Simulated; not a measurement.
# Mode Grüneisen parameters of RbBr

RbBr (space group Pm3̄m, No. 221), with a = 3.968 Å. Phonons computed with LDA from force constants that density-functional perturbation theory gave on 4 × 4 × 4 wavevectors (a plane-wave cutoff of 420 eV and 8 × 8 × 8 k-points).

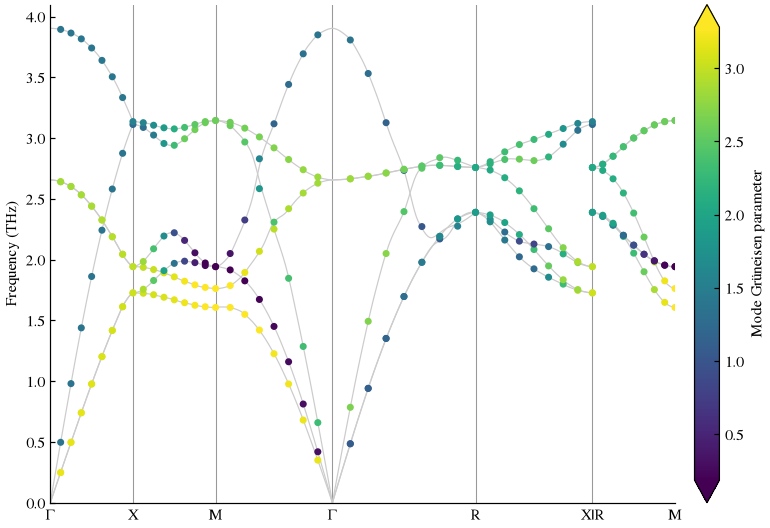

The Grüneisen parameter of a mode, −d ln ω / d ln V, tells how its frequency responds to a change of volume; here it comes from phonons at 98.5 and 101.5 % of the volume. Apart from Γ itself it runs on this path from 0.16 (at M, 1.94 THz) to 3.35 (at M, 1.76 THz). All the modes shown soften when the crystal expands.

This is not the usual form of RbBr, which has the space group Fm3̄m.

The run (DFPT phonons, LDA, RbBr, 2 atoms, k-mesh 8×8×8, cutoff 420 eV, q-mesh 4×4×4) took 3 min on 2 threads of Arm Neoverse V2, shared host.
